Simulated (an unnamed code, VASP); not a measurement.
# BiPbIO2: VASP beside the unnamed code, part 2 of 2

One calculation is typed for both programs; each brings its own data sets. How far apart do they land?  Other levels of theory on this material are compared in a session of their own. Valence electrons are named where the data sets of a main pair hold unlike numbers.

VASP 6.6.1 and the unnamed code.

So far: The structure; VASP: band structure, BLYP.

## 3. The unnamed code: band structure, BLYP

Level of this step: the unnamed code beside VASP: Kohn-Sham DFT, plane waves, BLYP (unnamed code).

The unnamed code runs on its default PAW (the set named soft_2) files.

The same cell, functional (in two slightly different forms), mesh and smearing now go to the unnamed code, which takes its cutoff from its data sets.

Contents of input.yaml:

```yaml
crystal:
  lattice:
    - [-2.036731, 2.036731, 6.94164]
    - [2.036731, -2.036731, 6.94164]
    - [2.036731, 2.036731, -6.94164]
  atoms:
    - { symbol: Bi, position: [0.334222, 0.334222, 0.0] }
    - { symbol: Pb, position: [0.659568, 0.659568, 0.0] }
    - { symbol: I, position: [0.993347, 0.993347, 0.0] }
    - { symbol: O, position: [0.756431, 0.256431, 0.5] }
    - { symbol: O, position: [0.256431, 0.756431, 0.5] }
hamiltonian:
  xc: blyp
  pseudopotentials: { kind: paw }
kpoints:
  mp_grid: { grid: [5, 5, 5] }
  band_path:
    path:
      - [0.0, 0.0, 0.0]
      - [-0.2, 0.2, 0.0]
      - [-0.4, 0.4, 0.0]
      - [-0.5, 0.5, -0.00574]
      - [-0.5, 0.5, -0.02296]
      - [-0.5, 0.5, -0.04017]
      - [-0.43907, 0.43907, -0.10397]
      - [-0.34768, 0.34768, -0.19536]
      - [-0.27152, 0.27152, -0.27152]
      - [-0.16291, 0.16291, -0.16291]
      - [-0.0543, 0.0543, -0.0543]
      - [0.06667, 0.06667, -0.06667]
      - [0.26667, 0.26667, -0.26667]
      - [0.46667, 0.46667, -0.46667]
      - [0.43907, 0.56093, -0.56093]
      - [0.34768, 0.65232, -0.65232]
      - [0.27152, 0.72848, -0.72848]
      - [0.16291, 0.63709, -0.63709]
      - [0.0543, 0.5457, -0.5457]
      - [-0.03333, 0.53333, -0.46667]
      - [-0.13333, 0.63333, -0.36667]
      - [-0.23333, 0.73333, -0.26667]
      - [-0.17185, 0.80519, -0.31667]
      - [-0.05464, 0.88797, -0.41667]
      - [0.04304, 0.95696, -0.5]
      - [0.22583, 0.77417, -0.5]
      - [0.34768, 0.65232, -0.5]
      - [0.40861, 0.59139, -0.5]
      - [-0.46667, 0.53333, -0.03333]
      - [-0.36667, 0.63333, -0.13333]
      - [-0.25, 0.75, -0.25]
    npoints: 1
scf:
  occupations: { method: gaussian, width: 0.02 }
  n_extra_bands: 8
output:
  forces: true
  stress: true
  eigenvalues: true
```

The run is started by

```
$ dft run input.yaml --threads 2 --pin off --max-ram 4608MiB --backend cpu --events-out ev --progress --plain --runs-dir out
```

Numbers of over 12 decimals in the logs are rounded to 6 here.

What it wrote:

```text
basis.fft_grid_basis auto: the FFT boxes are laid along the combinations [[1, 0, 1], [0, 1, 1], [0, 0, 1]] of the cell's own vectors, 4.073, 4.073 and 7.516 Å long. The dense box has 30×30×54 points. Along the cell's own vectors, as sized, it would have 54×54×54, 3.24 times as many. Of the 8 symmetry operations that the crystal satisfies within crystal.symmetry.tolerance (time reversal apart; of a slab, those that ke [...]
scf.n_extra_bands = 8 over 29 filled bands (N_el = 58.0): the run solves 37 bands
Engine: dft, aarch64-unknown-linux-gnu
Pseudopotentials: kind: paw
Pseudopotential: Bi, paw, valence charge 15, recommended cutoff 420 eV (normal), Bi.paw
Pseudopotential: Pb, paw, valence charge 14, recommended cutoff 420 eV (normal), Pb.paw
Pseudopotential: I, paw, valence charge 17, recommended cutoff 420 eV (normal), I.paw
Pseudopotential: O, paw, valence charge 6, recommended cutoff 420 eV (normal), O.paw
Functional definition: BLYP
  parameter beta = 0.0042
  parameter a = 0.04918
  parameter b = 0.132
  parameter c = 0.2533
  parameter d = 0.349
  exchange = b88_x(beta = beta)
  correlation = lyp_c(a = a, b = b, c = c, d = d)
Crystal: 5 atoms, lattice volume = 115.183 Å³
Basis set: ecut = 420 eV, 2251 PW (Γ), FFT grids on a1+a3, a2+a3, a3, exchange–correlation on 60×60×108 points (8 copies of the dense FFT grid, shifted against one another)
Bands: 37, of which v1, the nominal top of the filled ones, is band 29 counted from 1 (28 counted from 0)
Symmetry: 8 space group operations
Space group: I4mm (ITA 107), of the structure as read, at distance tolerance 4.9e-5 Å
k-points: 18 of 125 (time reversal used)
Non-local potential: Bi, projectors of the file, l = 0: 2, l = 1: 2, l = 2: 2, l = 3: 2
Non-local potential: Pb, projectors of the file, l = 0: 2, l = 1: 2, l = 2: 2, l = 3: 2
Non-local potential: I, projectors of the file, l = 0: 2, l = 1: 2, l = 2: 2, l = 3: 2
Non-local potential: O, projectors of the file, l = 0: 2, l = 1: 2, l = 2: 1
PAW form: soft (Blöchl's): semilocal exchange-correlation on the pseudo side does not see the compensation charge
PAW frozen core: Bi, regenerated for the run's functional, and the local potential with it (the file was generated under x = pbe(κ = 0.804, μ = 0.219515), c = pbe(β = 0.066725))
PAW frozen core: Pb, regenerated for the run's functional, and the local potential with it (the file was generated under x = pbe(κ = 0.804, μ = 0.219515), c = pbe(β = 0.066725))
PAW frozen core: I, regenerated for the run's functional, and the local potential with it (the file was generated under x = pbe(κ = 0.804, μ = 0.219515), c = pbe(β = 0.066725))
PAW frozen core: O, regenerated for the run's functional, and the local potential with it (the file was generated under x = pbe(κ = 0.804, μ = 0.219515), c = pbe(β = 0.066725))
PAW one-centre angular grid: Bi, 590 points (default); XC on 64 Gauss nodes
PAW one-centre angular grid: Pb, 590 points (default); XC on 64 Gauss nodes
PAW one-centre angular grid: I, 590 points (default); XC on 64 Gauss nodes
PAW one-centre angular grid: O, 110 points (default); XC on 64 Gauss nodes
Initial density: superposition of atomic densities (neutral atoms: chi_scale 0, normalization atom), corrected by the library's trained network
Initial wavefunctions: pseudopotential atomic-orbital guess
Functional: x = b88, c = lyp
SCF iter   1: F=—  HF=-33029.928346 eV  |F-HF|=—  |Δ(HF+E_count)|=         —  Δρ=1.41e-2  dr2=2.02e-1  ethr=1.77e-3  ⟨swp⟩=7.8  Hψ=3316  notcnv=0
preconditioner: auto → Resta (q_TF=auto, 2.433 Å⁻¹)  ε∞=3.0  [insulator: Δε(μ)=1.921 eV  Ē_g=16.799 eV  σ=0.020 eV  W_gap=1.00  n_scr=32 (ndim 8)  ℏωp=24.0 eV  f_vac=0.011  D(μ)=0.00/eV (n_scr^D=0)  ε∞_Penn≈3.0]
SCF iter   2: F=—  HF=-33029.897849 eV  |F-HF|=—  |Δ(HF+E_count)|=   3.05e-2  Δρ=7.53e-3  dr2=7.00e-2  ethr=3.49e-4  ⟨swp⟩=3.0  Hψ=1329  notcnv=0  defer=31
SCF iter   3: F=—  HF=-33029.885561 eV  |F-HF|=—  |Δ(HF+E_count)|=   1.23e-2  Δρ=1.60e-3  dr2=2.28e-3  ethr=1.21e-4  ⟨swp⟩=2.3  Hψ=916  notcnv=0  defer=31
SCF iter   4: F=—  HF=-33029.885355 eV  |F-HF|=—  |Δ(HF+E_count)|=   2.06e-4  Δρ=3.13e-4  dr2=1.38e-4  ethr=3.93e-6  ⟨swp⟩=2.0  Hψ=1026  notcnv=0  defer=31
SCF iter   5: F=—  HF=-33029.885377 eV  |F-HF|=—  |Δ(HF+E_count)|=   2.16e-5  Δρ=7.59e-5  dr2=7.86e-6  ethr=2.38e-7  ⟨swp⟩=2.0  Hψ=987  notcnv=0  defer=31
SCF iter   6: F=—  HF=-33029.885396 eV  |F-HF|=—  |Δ(HF+E_count)|=   1.90e-5  Δρ=1.72e-5  dr2=3.40e-7  ethr=1.35e-8  ⟨swp⟩=2.0  Hψ=896  notcnv=0  defer=31
SCF iter   7: F=-33029.885396 eV  HF=-33029.885396 eV  |F-HF|=1.25e-8  |Δ(HF+E_count)|=   3.11e-7  Δρ=3.85e-6  dr2=1.88e-8  ethr=1.72e-10  ⟨swp⟩=11.4  Hψ=3619  notcnv=0
SCF 1 converged in 7 iterations: F = -33029.885396 eV  dr2 = 1.88e-8
  greatest PAW one-centre occupation: 0.999 electrons in one spin orbital (limit 2), on the I atom at site 2 (counted from 0), in its partial waves of l = 2
NSCF: frozen V_eff on 31 k-points
SCF converged after 7 iterations
Free energy (F): -33029.885396 eV
Harris-Foulkes:  -33029.885396 eV  (|F-HF|=1.25e-8)
Internal energy: -33029.885396 eV  (E = F + TS)
E sigma→0 (E₀):  -33029.885396 eV
Fermi energy:    9.220203 eV
--- Per-component energies (eV) ---
  E_band       = -484.968429
  E_kinetic    = 1128.749063
  E_local      = -5194.827885  (includes V_loc(G=0)·N_el)
  E_nonlocal   = 913.978972
  E_hartree    = 2174.943273
  E_xc         = -641.091708
  E_vxc        = -584.382611  (∫ρ·V_xc dr)
  E_paw        = -26285.331423  (= ΣΔE_a)
  E_vpaw       = -1098.378046  (= ΣTr[D̂ρ^β])
  E_aug_tail   = 0.004708  (compensation charges beyond the density's cutoff)
  E_ewald      = -5126.121410
  E_core_change = -0.188985  (= ΣΔE_core)
  E_smearing   = -0.000000  (= −TS)
  E_closure    = -0.000000  (closes the sum)
  Σ components = -33029.885396   (vs F -33029.885396, Δ=0.00e0)
--- Forces (eV/Å), atoms counted from 1 ---
  atom   1  Bi    -0.00000000     0.00000000     0.04101594
  atom   2  Pb    -0.00000000     0.00000000    -0.03927094
  atom   3  I      0.00000000     0.00000000    -0.00338384
  atom   4  O      0.00000000    -0.00000000     0.00080501
  atom   5  O     -0.00000000     0.00000000     0.00080501
  max |Σ_I F_I| component: 2.88e-5 eV/Å
--- Stress (GPa, compression-positive) ---
        3.609996       0.000000      -0.000000
        0.000000       3.609996       0.000000
       -0.000000       0.000000       3.576777
  P = ⅓ Tr σ = 3.5989 GPa (35.989 kbar)
--- Band table (eV; the first three rows and the last of 18) ---
  k-point 0: bands = [... 25 lower, 6.8381, 7.8509, 7.8509, 7.8649, 10.1619, 12.8416, 13.4785, 13.4785, ... 4 higher]
  k-point 1: bands = [... 25 lower, 7.1836, 7.3941, 7.7172, 8.0698, 11.0501, 12.3966, 12.7412, 13.2285, ... 4 higher]
  k-point 2: bands = [... 25 lower, 6.8354, 6.9842, 7.4795, 7.5254, 10.8921, 11.3839, 13.0474, 13.0963, ... 4 higher]
  k-point 17: bands = [... 25 lower, 6.7620, 7.6058, 8.0830, 8.2375, 10.8729, 12.2896, 12.9323, 13.6973, ... 4 higher]
```

The job ended after 15 s (2 threads of Arm Neoverse N1, shared host; peak memory 0.41 GiB).

In the SCF lines HF is the Harris–Foulkes energy and dr2 the Hartree energy of the density residual, in eV; the loop may stop once dr2 is under the threshold and the program's other checks hold. Hψ counts applications of the Hamiltonian.

## 4. Comparison

Known differences besides the potentials themselves: the data sets hold 58 valence electrons in the unnamed code (on its default PAW (the set named soft_2) files) and 48 in VASP; the cutoff is 420 eV in the unnamed code and 520 eV in VASP; the unnamed code makes its cores anew for this functional, VASP keeps those of its PBE data sets; VASP leaves aspherical gradient terms in its spheres out (LASPH is not set), the unnamed code keeps them; VASP's log shows a relativistic correction to its local exchange, the unnamed code's none. Total energies have different zeros and are not compared.

Both answers:

```tsv
quantity	unnamed code	VASP	difference
pressure (GPa)	3.60	3.82	-0.22
pressure without the unnamed code's Pulay correction (GPa)	3.31	3.82	-0.52
gap over the path points (eV)	1.844	1.835	+0.009
```

Forces (eV/Å; atoms numbered as in POSCAR):

```tsv
atom	unnamed code x, y, z	VASP x, y, z
Bi1	0.000, 0.000, 0.041	0.000, 0.000, 0.124
Pb2	0.000, 0.000, -0.039	0.000, 0.000, -0.087
I3	0.000, 0.000, -0.003	0.000, 0.000, -0.004
O4	0.000, 0.000, 0.001	0.000, 0.000, -0.016
O5	0.000, 0.000, 0.001	0.000, 0.000, -0.016
```

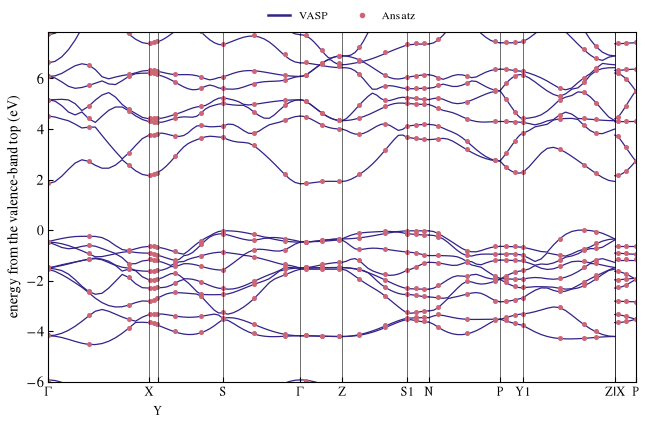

Bands from VASP (lines) and levels from the unnamed code (dots). Dots without a line are higher empty bands that the VASP plot leaves out.

Levels at points of the path, from each program's valence-band top (eV; 4 filled, then empty):

```tsv
k (reciprocal lattice)	unnamed code	VASP
0.000 0.000 0.000	-1.48 -0.47 -0.47 -0.45 1.84 4.52 5.16	-1.50 -0.48 -0.48 -0.46 1.83 4.51 5.16
-0.200 0.200 0.000	-1.14 -0.92 -0.60 -0.25 2.73 4.08 4.42	-1.15 -0.94 -0.61 -0.25 2.72 4.07 4.41
-0.400 0.400 0.000	-1.48 -1.33 -0.84 -0.79 2.57 3.07 4.73	-1.51 -1.34 -0.85 -0.81 2.56 3.06 4.71
-0.500 0.500 -0.006	-1.62 -1.16 -0.91 -0.63 2.17 3.77 4.30	-1.63 -1.19 -0.92 -0.65 2.15 3.76 4.29
-0.500 0.500 -0.023	-1.61 -1.17 -0.93 -0.64 2.20 3.78 4.29	-1.63 -1.20 -0.94 -0.66 2.19 3.78 4.28
-0.500 0.500 -0.040	-1.60 -1.20 -0.97 -0.66 2.27 3.82 4.28	-1.61 -1.22 -0.98 -0.68 2.26 3.81 4.27
-0.439 0.439 -0.104	-1.42 -1.31 -1.19 -0.85 2.92 3.73 4.43	-1.44 -1.32 -1.20 -0.87 2.91 3.72 4.42
-0.348 0.348 -0.195	-1.42 -1.01 -0.57 -0.42 3.65 4.14 4.64	-1.43 -1.02 -0.57 -0.42 3.64 4.14 4.63
-0.272 0.272 -0.272	-1.57 -0.86 -0.15 -0.02 3.68 4.12 5.02	-1.58 -0.87 -0.14 -0.03 3.67 4.11 5.01
-0.163 0.163 -0.163	-1.05 -0.78 -0.40 -0.17 3.35 3.83 4.69	-1.06 -0.78 -0.40 -0.17 3.34 3.83 4.68
```

The forces differ by 26 meV/Å r.m.s., which is 64.5 % of the r.m.s. force of 0.040 eV/Å (both taken over all components). Among the levels compared at these points, filled levels agree within 27 meV and empty ones within 15 meV. The unnamed code's pressure holds a Pulay correction of 0.29 GPa; VASP's holds none.

## 5. What the set-up changes

Further runs change the set-up of one program: the unnamed code's method, potentials or start, or VASP's data sets, cutoff or form of LDA. The table gives the unnamed code less VASP for each quantity, since a change that brings one quantity closer may part another.

```tsv
run	r.m.s. force difference (meV/Å)	pressure (GPa)	gap over the path points (eV)	pressure without the unnamed code's Pulay correction (GPa)
as above	26	-0.22	0.0087	-0.52
cores kept as stored	26	-0.23	0.0085	-0.51
The unnamed code's larger PAW set (cutoff 900 eV)	24	-0.18	0.014	
norm-conserving potentials (cutoff 1240 eV)	17	-0.068	0.0029
```

Wall times of the further runs, in the table's order: the unnamed code 15 s, the unnamed code 56 s and the unnamed code 89 s, on 2 threads of Arm Neoverse N1, shared host.

## 6. Results

| Item | Value |
| --- | --- |
| r.m.s. force difference (band structure, BLYP) | 26 meV/Å |

What this shows: The r.m.s. force difference is 26 meV/Å (band structure, BLYP), beyond the 12 meV/Å picked in this series as the mark of a large difference. The data sets hold unlike numbers of valence electrons (58 in the unnamed code and 48 in VASP), so part of the differences comes from the potentials. Band structure, BLYP, the unnamed code's larger PAW set (cutoff 900 eV): the difference in gap over the path points goes from 0.0087 to 0.014 eV. Band structure, BLYP, norm-conserving potentials (cutoff 1240 eV): r.m.s. force difference goes from 26 to 17 meV/Å; the difference in pressure goes from -0.22 to -0.068 GPa; the difference in gap over the path points goes from 0.0087 to 0.0029 eV. 16 further runs of this series are not shown here. Such differences can come from data sets, numerical settings and the points named under the comparisons, not from the functional's error against experiment.

[Lines on the potential files, build, host, timing and source positions are cut from VASP's logs without a mark.]

[Logs are printed without paths, hosts, clocks, repeated set-up lines and the standing remarks that a program may print on its own settings, such as how far it seeks lower states.]

[Hosts, paths, dates, database ids (printed as entryN), source tags and the programs' standing remarks are cut or masked in the printed files.]
